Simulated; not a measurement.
**Run report: FeCo, single-point calculation**

System: FeCo (Pm-3m, 8 atoms in the cell).
Method: DFT PBE, scalar-relativistic, plane waves, PAW, spin-polarised.

The structure was made by a generator, so it may or may not be a known phase. Figures and captions count atoms from 1; the log counts them from 0 in places.

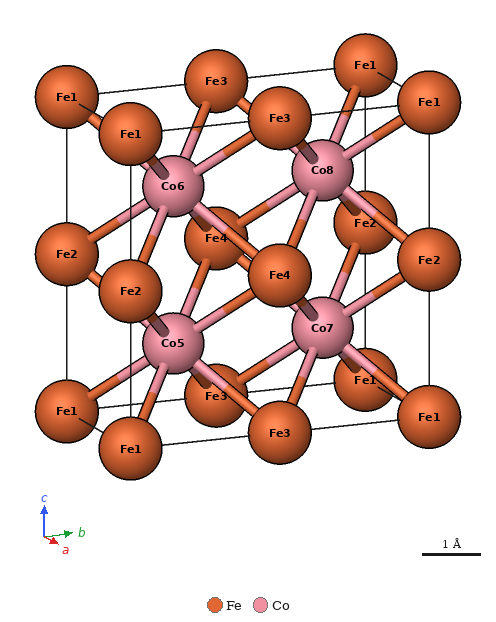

**Figure 1.** The structure (ball-and-stick view of the cell of the calculation, seen slightly off an axis; atoms are numbered from 1 in the order of the input). An atom can appear more than once, as a periodic image. Near neighbours in the periodic cell (some may lie outside the picture): Fe has 8 Co at 2.46 Å; Co has 8 Fe at 2.46 Å.

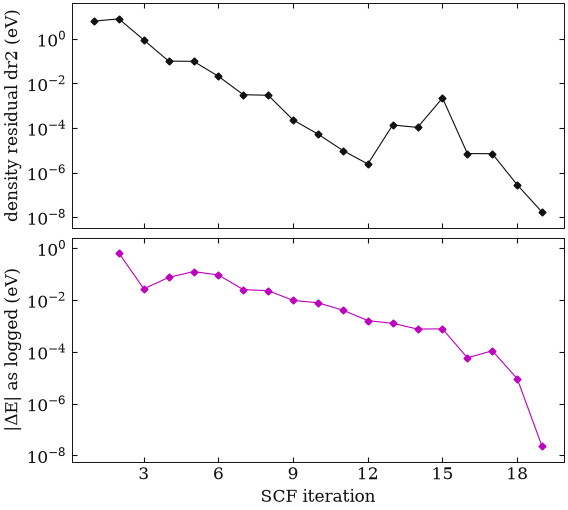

**Figure 2.** Convergence of the self-consistent field: density residual dr2 and size of the energy change against the SCF iteration. The residual falls unevenly and jumps up by a factor of two or more 2 times on the way down.

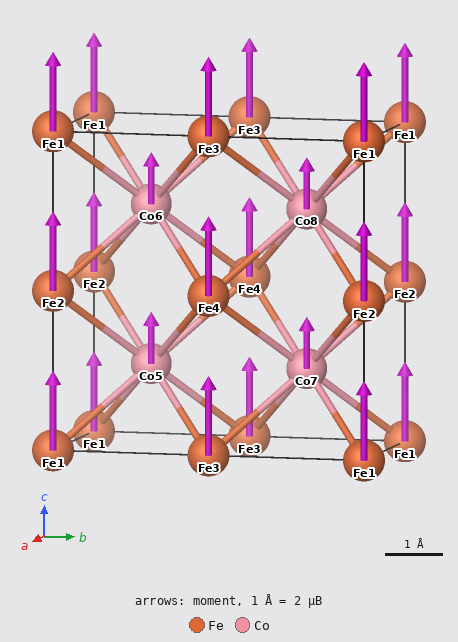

**Figure 3.** Magnetic moments of the sites as pink arrows (ball-and-stick view of the cell of the calculation, seen slightly off an axis; atoms are numbered from 1 in the order of the input); small moments hardly show. The run is collinear, so the axis drawn is arbitrary. Site moments: all 4 Fe atoms (2.84 μB); all 4 Co atoms (1.84 μB). They are counted near the atoms and needn't add up to the moment of the cell.

These pictures come from the run below.

## The input
```yaml
crystal:
  lattice:
    - [2.8448268025, 0.0, 0.0]
    - [0.0, 5.689653605, 0.0]
    - [0.0, 0.0, 5.689653605]
  atoms:
    - { symbol: Fe, position: [1.0, 0.0, 0.0], spin: 3.09 }
    - { symbol: Fe, position: [1.0, 0.0, 0.5], spin: 3.09 }
    - { symbol: Fe, position: [1.0, 0.5, 0.0], spin: 3.09 }
    - { symbol: Fe, position: [1.0, 0.5, 0.5], spin: 3.09 }
    - { symbol: Co, position: [0.5, 0.25, 0.25], spin: 2.01 }
    - { symbol: Co, position: [0.5, 0.25, 0.75], spin: 2.01 }
    - { symbol: Co, position: [0.5, 0.75, 0.25], spin: 2.01 }
    - { symbol: Co, position: [0.5, 0.75, 0.75], spin: 2.01 }
basis:
  ecutwfc: 420
kpoints:
  mp_grid: { grid: [8, 4, 4] }
hamiltonian:
  xc: pbe
scf:
  occupations: { method: gaussian, width: 0.2 }
  lower_state_search: "off"
output:
  forces: true
  stress: true
  eigenvalues: true
  populations: true
magnetization:
  spin_polarized: true
```

Run as:
```bash
dft run input.yaml --threads 1 --pin off --max-ram 2560MiB --backend cpu --events-out ev --progress --plain --runs-dir out
```

## What the program printed
```
Engine: dft, x86_64-unknown-linux-gnu
Pseudopotentials: kind: paw
Pseudopotential: Fe, paw, valence charge 16, recommended cutoff 420 eV (normal), Fe.paw
Pseudopotential: Co, paw, valence charge 17, recommended cutoff 420 eV (normal), Co.paw
Functional definition: PBE
  parameter kappa = 0.804
  parameter beta = 0.06672455060314922
  exchange = pbe_x(kappa = kappa, mu = beta*pi^2/3)
  correlation = pbe_c(beta = beta)
Crystal: 8 atoms, lattice volume = 92.093 Å³
Basis set: ecut = 420 eV, 1861 PW (Γ), exchange–correlation on 40×80×80 points (8 copies of the dense FFT grid, shifted against one another)
Bands: 92, of which v1, the nominal top of the filled ones, is band 66 counted from 1 (65 counted from 0)
Symmetry: 64 space group operations
Space group: Pm-3m (ITA 221), of the structure as read, at distance tolerance 4.5e-5 Å
Magnetic group: BNS 221.92 (UNI 1594), of the structure as read, at distance tolerance 4.5e-5 Å
k-points: 30 of 128
Non-local potential: Fe, projectors of the file, l = 0: 3, l = 1: 2, l = 2: 3, l = 3: 1
Non-local potential: Co, projectors of the file, l = 0: 3, l = 1: 2, l = 2: 3, l = 3: 1
PAW form: soft (Blöchl's): semilocal exchange-correlation on the pseudo side does not see the compensation charge
PAW one-centre angular grid: Fe, 590 points (default); XC on 64 Gauss nodes
PAW one-centre angular grid: Co, 590 points (default); XC on 64 Gauss nodes
Initial density: superposition of atomic densities (chi_scale 0.1, normalization cell)
Starting moments: Σ|m| = 20.4 μB on 8 of 8 sites
Initial wavefunctions: pseudopotential atomic-orbital guess
Functional: x = pbe(κ = 0.804, μ = 0.2195149727645171), c = pbe(β = 0.06672455060314922)
SCF iter   1: F=—  HF=-38426.126476 eV  |F-HF|=—  |Δ(HF+E_count)|=         —  Δρ=6.60e-2 (↑3.23e-2 ↓6.60e-2)  dr2=6.32e0  dr2_m=6.55e-1  M=18.533 μB ∫|m|=18.661 μB  β_m=0.30  ethr=3.10e-3  ⟨swp⟩=4.9  Hψ=16925  notcnv=0  defer=66
preconditioner: auto → Kerker (q_TF=auto, 2.897 Å⁻¹)  [metal: Δε(μ)=0.021 eV  Ē_g=8.719 eV  σ=0.200 eV  W_gap=0.06  n_scr=38 (ndim 8)  ℏωp=31.9 eV  f_vac=0.000  D(μ)=5.21/eV (n_scr^D=50)]
spin=Collinear: Kerker preconditioning applied to the charge; magnetization (m = ρ↑ − ρ↓) channel mixes plain (no charge-response kernel on spin).
SCF iter   2: F=—  HF=-38426.782492 eV  |F-HF|=—  |Δ(HF+E_count)|=   6.56e-1  Δρ=9.37e-2 (↑2.11e-2 ↓9.37e-2)  dr2=7.98e0  dr2_m=1.36e0  M=18.342 μB ∫|m|=18.636 μB  β_m=0.30  ethr=3.10e-3  ⟨swp⟩=2.3  Hψ=7965  notcnv=0  defer=664
SCF iter   3: F=—  HF=-38426.755403 eV  |F-HF|=—  |Δ(HF+E_count)|=   2.71e-2  Δρ=3.22e-2 (↑1.06e-2 ↓3.22e-2)  dr2=8.99e-1  dr2_m=2.39e-1  M=18.440 μB ∫|m|=18.821 μB  β_m=0.30  ethr=3.10e-3  ⟨swp⟩=2.1  Hψ=6486  notcnv=0  defer=664
SCF iter   4: F=—  HF=-38426.830498 eV  |F-HF|=—  |Δ(HF+E_count)|=   7.51e-2  Δρ=1.60e-2 (↑1.28e-2 ↓1.60e-2)  dr2=1.01e-1  dr2_m=1.45e-1  M=18.396 μB ∫|m|=18.888 μB  β_m=0.30  ethr=6.81e-4  ⟨swp⟩=1.4  Hψ=6212  notcnv=0  defer=666
SCF iter   5: F=—  HF=-38426.956055 eV  |F-HF|=—  |Δ(HF+E_count)|=   1.26e-1  Δρ=1.62e-2 (↑1.02e-2 ↓1.62e-2)  dr2=9.88e-2  dr2_m=1.26e-1  M=18.355 μB ∫|m|=18.942 μB  β_m=1.00  ethr=7.65e-5  ⟨swp⟩=2.0  Hψ=7759  notcnv=0  defer=666
SCF iter   6: F=—  HF=-38427.048746 eV  |F-HF|=—  |Δ(HF+E_count)|=   9.27e-2  Δρ=5.54e-3 (↑5.54e-3 ↓3.00e-3)  dr2=2.10e-2  dr2_m=1.12e-2  M=18.300 μB ∫|m|=19.128 μB  β_m=1.00  ethr=7.48e-5  ⟨swp⟩=2.0  Hψ=6833  notcnv=0  defer=666
SCF iter   7: F=—  HF=-38427.074090 eV  |F-HF|=—  |Δ(HF+E_count)|=   2.53e-2  Δρ=2.49e-3 (↑2.49e-3 ↓7.77e-4)  dr2=3.14e-3  dr2_m=2.03e-3  M=18.303 μB ∫|m|=19.202 μB  β_m=0.30  ethr=1.59e-5  ⟨swp⟩=1.5  Hψ=5977  notcnv=0  defer=672
SCF iter   8: F=—  HF=-38427.097063 eV  |F-HF|=—  |Δ(HF+E_count)|=   2.30e-2  Δρ=1.97e-3 (↑1.97e-3 ↓1.29e-3)  dr2=2.96e-3  dr2_m=1.63e-3  M=18.316 μB ∫|m|=19.226 μB  β_m=1.00  ethr=2.38e-6  ⟨swp⟩=2.0  Hψ=5921  notcnv=0  defer=672
SCF iter   9: F=—  HF=-38427.106760 eV  |F-HF|=—  |Δ(HF+E_count)|=   9.70e-3  Δρ=8.27e-4 (↑8.27e-4 ↓5.96e-4)  dr2=2.30e-4  dr2_m=3.81e-4  M=18.328 μB ∫|m|=19.258 μB  β_m=0.30  ethr=2.24e-6  ⟨swp⟩=2.0  Hψ=6856  notcnv=0  defer=672
SCF iter  10: F=—  HF=-38427.114601 eV  |F-HF|=—  |Δ(HF+E_count)|=   7.84e-3  Δρ=8.81e-4 (↑6.12e-4 ↓8.81e-4)  dr2=5.32e-5  dr2_m=4.68e-4  M=18.337 μB ∫|m|=19.273 μB  β_m=0.30  ethr=1.74e-7  ⟨swp⟩=2.0  Hψ=8745  notcnv=0  defer=672
SCF iter  11: F=—  HF=-38427.118656 eV  |F-HF|=—  |Δ(HF+E_count)|=   4.06e-3  Δρ=7.12e-4 (↑6.08e-4 ↓7.12e-4)  dr2=9.80e-6  dr2_m=3.66e-4  M=18.343 μB ∫|m|=19.283 μB  β_m=1.00  ethr=4.03e-8  ⟨swp⟩=2.0  Hψ=8913  notcnv=0  defer=672
SCF iter  12: F=—  HF=-38427.120262 eV  |F-HF|=—  |Δ(HF+E_count)|=   1.61e-3  Δρ=2.18e-4 (↑2.18e-4 ↓1.84e-4)  dr2=2.43e-6  dr2_m=3.19e-5  M=18.348 μB ∫|m|=19.295 μB  β_m=1.00  ethr=7.42e-9  ⟨swp⟩=2.8  Hψ=9232  notcnv=0  defer=672
SCF iter  13: F=—  HF=-38427.121522 eV  |F-HF|=—  |Δ(HF+E_count)|=   1.26e-3  Δρ=3.04e-4 (↑2.13e-4 ↓3.04e-4)  dr2=1.37e-4  dr2_m=2.49e-5  M=18.350 μB ∫|m|=19.302 μB  β_m=0.30  ethr=1.84e-9  ⟨swp⟩=2.9  Hψ=9678  notcnv=0  defer=672
Mixer restart at iter 13: flushing history
spin-set hold released at iteration 13 (site moments contracting): the magnetisation degrees of freedom join the quasi-Newton model from the next iteration; the mixer history was flushed
SCF iter  14: F=—  HF=-38427.122281 eV  |F-HF|=—  |Δ(HF+E_count)|=   7.59e-4  Δρ=3.07e-4 (↑2.59e-4 ↓3.07e-4)  dr2=1.07e-4  dr2_m=3.11e-5  M=18.354 μB ∫|m|=19.307 μB  β_m=0.58  ethr=1.84e-9  ⟨swp⟩=3.0  Hψ=9828  notcnv=0  defer=672
SCF iter  15: F=—  HF=-38427.123053 eV  |F-HF|=—  |Δ(HF+E_count)|=   7.72e-4  Δρ=1.35e-3 (↑4.02e-4 ↓1.35e-3)  dr2=2.23e-3  dr2_m=2.32e-4  M=18.356 μB ∫|m|=19.314 μB  β_m=0.36  ethr=1.84e-9  ⟨swp⟩=3.0  Hψ=11059  notcnv=0  defer=672  recentre
SCF iter  16: F=—  HF=-38427.122994 eV  |F-HF|=—  |Δ(HF+E_count)|=   5.89e-5  Δρ=1.66e-4 (↑1.49e-4 ↓1.66e-4)  dr2=7.15e-6  dr2_m=1.82e-5  M=18.359 μB ∫|m|=19.317 μB  β_m=0.69  ethr=1.84e-9  ⟨swp⟩=3.0  Hψ=10958  notcnv=0  defer=672
SCF iter  17: F=—  HF=-38427.123104 eV  |F-HF|=—  |Δ(HF+E_count)|=   1.10e-4  Δρ=7.35e-5 (↑7.35e-5 ↓5.77e-5)  dr2=7.06e-6  dr2_m=3.10e-7  M=18.363 μB ∫|m|=19.325 μB  β_m=0.55  ethr=1.84e-9  ⟨swp⟩=2.9  Hψ=9560  notcnv=0  defer=672
SCF iter  18: F=—  HF=-38427.123114 eV  |F-HF|=—  |Δ(HF+E_count)|=   9.27e-6  Δρ=1.54e-5 (↑5.99e-6 ↓1.54e-5)  dr2=2.84e-7  dr2_m=5.04e-8  M=18.364 μB ∫|m|=19.325 μB  β_m=0.56  ethr=1.84e-9  ⟨swp⟩=2.0  Hψ=8980  notcnv=0  defer=672
SCF iter  19: F=-38427.123114 eV  HF=-38427.123114 eV  |F-HF|=2.39e-8  |Δ(HF+E_count)|=   2.26e-8  Δρ=5.54e-6 (↑5.54e-6 ↓3.46e-6)  dr2=1.68e-8  dr2_m=6.39e-9  M=18.364 μB ∫|m|=19.325 μB  ethr=7.58e-11  ⟨swp⟩=7.8  Hψ=25480  notcnv=0
SCF 1 converged in 19 iterations: F = -38427.123114 eV  dr2 = 1.68e-8
  greatest PAW one-centre occupation: 1.002 electrons in one spin orbital (limit 2), on the Fe atom at site 3 (counted from 0), in its partial waves of l = 1
SCF converged after 19 iterations
Magnetization: 18.3636 μB (75.1818 up, 56.8182 down)
Absolute magnetization: 19.3267 μB (∫|ρ↑−ρ↓|, with the PAW one-centre terms)
Spin contamination: 0.3050 ħ² per cell (⟨S²⟩ above its minimum at these occupations)
Per-site moments (μB) at R_I (Å): [(2.8364487449835774, 1.0162730656368906), (2.8364487449835774, 1.0162730656368906), (2.8364487449835774, 1.0162730656368906), (2.8364487449835774, 1.0162730656368906), (1.8442646495010615, 1.0162730656368906), (1.8442646495010615, 1.0162730656368906), (1.8442646495010615, 1.0162730656368906), (1.8442646495010615, 1.0162730656368906)]
Free energy (F): -38427.123114 eV
Harris-Foulkes:  -38427.123114 eV  (|F-HF|=2.39e-8)
Internal energy: -38427.027824 eV  (E = F + TS)
E sigma→0 (E₀):  -38427.075469 eV
Entropy (-TS):   -0.095289 eV (-11.911 meV/atom)
Fermi energy:    18.299524 eV
--- Per-component energies (eV) ---
  E_band       = -1925.565364
  E_kinetic    = 3202.123722
  E_local      = -19997.359135  (includes V_loc(G=0)·N_el)
  E_nonlocal   = 2698.139338
  E_hartree    = 8373.801896
  E_xc         = -1104.360779
  E_vxc        = -1423.557124  (∫ρ·V_xc dr)
  E_paw        = -11528.942365  (= ΣΔE_a)
  E_vpaw       = -3152.500846  (= ΣTr[D̂ρ^β])
  E_aug_tail   = 0.002849  (compensation charges beyond the density's cutoff)
  E_ewald      = -20070.433350
  E_smearing   = -0.095289  (= −TS)
  E_closure    = -0.000000  (closes the sum)
  Σ components = -38427.123114   (vs F -38427.123114, Δ=0.00e0)
--- Forces (eV/Å), atoms counted from 1 ---
  atom   1  Fe    -0.00000000     0.00000000    -0.00000000
  atom   2  Fe    -0.00000000     0.00000000    -0.00000000
  atom   3  Fe     0.00000000    -0.00000000     0.00000000
  atom   4  Fe     0.00000000     0.00000000     0.00000000
  atom   5  Co     0.00000000     0.00000000    -0.00000000
  atom   6  Co     0.00000000     0.00000000    -0.00000000
  atom   7  Co    -0.00000000     0.00000000     0.00000000
  atom   8  Co    -0.00000000    -0.00000000    -0.00000000
  max |Σ_I F_I| component: 1.03e-25 eV/Å
--- Stress (GPa, compression-positive) ---
        0.524572       0.000000      -0.000000
       -0.000000       0.524572       0.000000
        0.000000       0.000000       0.524572
  P = ⅓ Tr σ = 0.5246 GPa (5.246 kbar)
--- Band table (eV; the first three rows and the last of 60) ---
  k-point 0 ↑: bands = ["-78.1324", "-78.1292", "-78.1292", "-78.1263", "-70.6637", "-70.6592", "-70.6592", "-70.6542", "-41.4070", "-41.4070", "-41.4059", "-41.4059", "-41.3698", "-41.3698", "-41.3698", "-41.3643", "-41.3643", "-41.3643", "-41.3643", "-41.3612", "-36.7275", "-36.7275", "-36.7149", "-36.7149", "-36.6637", "-36.6637", "-36.6637", "-36.6623", "-36.6623", "-36.6623", "-36.6623", "-36.6573", "9.2015", "12.6889", "12.8801", "12.8891", "12.8891", "12.9551", "12.9551", "13.0067", "13.0067", "14.2288", "14.2288", "14.5613", "14.5613", "14.6223", "14.6223", "15.2142", "15.2142", "15.2142", "15.5329", "15.5329", "15.5329", "15.5329", "15.7284", "15.7284", "15.7284", "15.7284", "16.2445", "16.2445", "16.2955", "16.3078", "16.3078", "16.3599", "16.3599", "16.3870", "16.4490", "16.5674", "17.4023", "17.4023", "17.4310", "17.4310", "17.4310", "17.6767", "17.6767", "17.6824", "17.6824", "18.0884", "18.0884", "24.3464", "24.5342", "27.2904", "27.2904", "27.2904", "32.9025", "32.9025", "34.1159", "34.1159", "34.1159", "34.1159", "34.3342", "34.3342"]
  k-point 1 ↑: bands = ["-78.1319", "-78.1296", "-78.1287", "-78.1267", "-70.6630", "-70.6598", "-70.6584", "-70.6549", "-41.4068", "-41.4060", "-41.4007", "-41.4006", "-41.3751", "-41.3706", "-41.3690", "-41.3690", "-41.3651", "-41.3651", "-41.3639", "-41.3616", "-36.7256", "-36.7182", "-36.7167", "-36.7072", "-36.6731", "-36.6700", "-36.6635", "-36.6635", "-36.6625", "-36.6625", "-36.6616", "-36.6580", "9.5182", "11.7395", "12.7808", "12.9526", "13.0150", "13.0163", "13.0612", "13.0632", "13.4623", "13.9331", "14.3506", "14.3602", "14.5436", "14.5699", "15.1834", "15.2137", "15.2137", "15.2532", "15.2760", "15.2952", "15.3484", "15.3484", "15.7574", "15.8470", "15.8775", "15.9106", "15.9327", "16.0905", "16.0905", "16.1794", "16.2491", "16.3583", "16.3961", "16.6872", "16.7115", "16.7330", "16.7818", "17.1976", "17.1976", "17.3440", "17.5088", "17.5533", "17.5554", "17.7701", "18.0261", "18.1252", "19.3767", "25.3266", "25.3352", "25.5286", "27.8615", "27.8615", "30.9804", "31.2399", "31.5996", "31.5996", "33.0026", "33.9088", "34.1578", "34.3671"]
  k-point 2 ↑: bands = ["-78.1307", "-78.1307", "-78.1277", "-78.1277", "-70.6614", "-70.6614", "-70.6567", "-70.6567", "-41.4064", "-41.4064", "-41.3878", "-41.3878", "-41.3857", "-41.3857", "-41.3670", "-41.3670", "-41.3670", "-41.3670", "-41.3627", "-41.3627", "-36.7212", "-36.7212", "-36.6956", "-36.6956", "-36.6887", "-36.6887", "-36.6630", "-36.6630", "-36.6630", "-36.6630", "-36.6598", "-36.6598", "10.4234", "10.4234", "12.9859", "12.9859", "13.0930", "13.0930", "13.3035", "13.3035", "13.3812", "13.3812", "14.6942", "14.6942", "14.7325", "14.7325", "14.9689", "14.9689", "14.9690", "14.9690", "15.2383", "15.2383", "15.2383", "15.2383", "15.5273", "15.5273", "15.8105", "15.8105", "16.0674", "16.0674", "16.2032", "16.2032", "16.5028", "16.5028", "16.6594", "16.6594", "16.6594", "16.6594", "17.0976", "17.0976", "17.2054", "17.2054", "17.2071", "17.2071", "17.7785", "17.7785", "17.9802", "17.9802", "22.1654", "22.1654", "27.7737", "27.7737", "27.9939", "27.9939", "29.4010", "29.4010", "29.4010", "29.4010", "33.3210", "33.3210", "35.0871", "35.0871"]
  k-point 29 ↓: bands = ["-75.8630", "-75.8630", "-75.8630", "-75.8630", "-67.3317", "-67.3317", "-67.3317", "-67.3317", "-39.2006", "-39.2006", "-39.2006", "-39.2006", "-39.1775", "-39.1775", "-39.1775", "-39.1775", "-39.1750", "-39.1750", "-39.1750", "-39.1750", "-33.4796", "-33.4796", "-33.4796", "-33.4796", "-33.4446", "-33.4446", "-33.4446", "-33.4446", "-33.4417", "-33.4417", "-33.4417", "-33.4417", "14.7208", "14.7208", "14.7208", "14.7208", "14.7250", "14.7250", "14.7250", "14.7250", "15.9255", "15.9255", "15.9255", "15.9255", "16.1334", "16.1334", "16.1334", "16.1334", "16.2862", "16.2862", "16.2862", "16.2862", "16.5795", "16.5795", "16.5795", "16.5795", "18.8137", "18.8137", "18.8137", "18.8137", "19.0118", "19.0118", "19.0118", "19.0118", "19.0765", "19.0765", "19.0765", "19.0765", "19.7207", "19.7207", "19.7207", "19.7207", "21.3347", "21.3347", "21.3347", "21.3347", "21.4745", "21.4745", "21.4745", "21.4745", "29.1189", "29.1189", "29.1189", "29.1189", "29.3135", "29.3135", "29.3135", "29.3135", "29.6439", "29.6439", "29.6439", "29.6439"]
--- Löwdin populations: 8 sites ---
  site symbol       q [e]    m [muB]
     0     Fe     15.7360     2.8964
     1     Fe     15.7360     2.8964
     2     Fe     15.7360     2.8964
     3     Fe     15.7360     2.8964
     4     Co     16.7684     1.8332
     5     Co     16.7684     1.8332
     6     Co     16.7684     1.8332
     7     Co     16.7684     1.8332
  spilling = 0.015017 (of n_electrons = 132.000000)
```

## File populations.tsv
```
# site	symbol	l	j	q_up	q_dn
# orbitals = lowdin
# n_electrons = 132.000000
# spilling = 0.015017
0	Fe	0_3S	-	0.993702	0.994130
0	Fe	0_4S	-	0.485061	0.490156
0	Fe	1_3P	-	2.998768	2.998529
0	Fe	2_3D	-	4.838667	1.937018
1	Fe	0_3S	-	0.993702	0.994130
1	Fe	0_4S	-	0.485061	0.490156
1	Fe	1_3P	-	2.998768	2.998529
1	Fe	2_3D	-	4.838667	1.937018
2	Fe	0_3S	-	0.993702	0.994130
2	Fe	0_4S	-	0.485061	0.490156
2	Fe	1_3P	-	2.998768	2.998529
2	Fe	2_3D	-	4.838667	1.937018
3	Fe	0_3S	-	0.993702	0.994130
3	Fe	0_4S	-	0.485061	0.490156
3	Fe	1_3P	-	2.998768	2.998529
3	Fe	2_3D	-	4.838667	1.937018
4	Co	0_3S	-	0.993765	0.993752
4	Co	0_4S	-	0.477009	0.494655
4	Co	1_3P	-	2.998922	2.998209
4	Co	2_3D	-	4.831082	2.981002
5	Co	0_3S	-	0.993765	0.993752
5	Co	0_4S	-	0.477009	0.494655
5	Co	1_3P	-	2.998922	2.998209
5	Co	2_3D	-	4.831082	2.981002
6	Co	0_3S	-	0.993765	0.993752
6	Co	0_4S	-	0.477009	0.494655
6	Co	1_3P	-	2.998922	2.998209
6	Co	2_3D	-	4.831082	2.981002
7	Co	0_3S	-	0.993765	0.993752
7	Co	0_4S	-	0.477009	0.494655
7	Co	1_3P	-	2.998922	2.998209
7	Co	2_3D	-	4.831082	2.981002
```

## Key numbers

- outcome: converged
- space group (tolerance 0.01 Å): Pm-3m (221)
- electrons treated: 132
- free energy: −38427.1231 eV
- Fermi energy: 18.300 eV
- gap on the k-point mesh: none (metallic)
- net moment of the cell: 18.36 μB
- integrated absolute moment: 19.33 μB
- pressure: 0.52 GPa
- largest force (length of the vector): under 0.001 eV/Å
- hardware: 1 thread of AMD EPYC (Zen 3), 189 GiB of memory available, shared host
- wall time: 1.7 min
- peak memory: 0.66 GiB
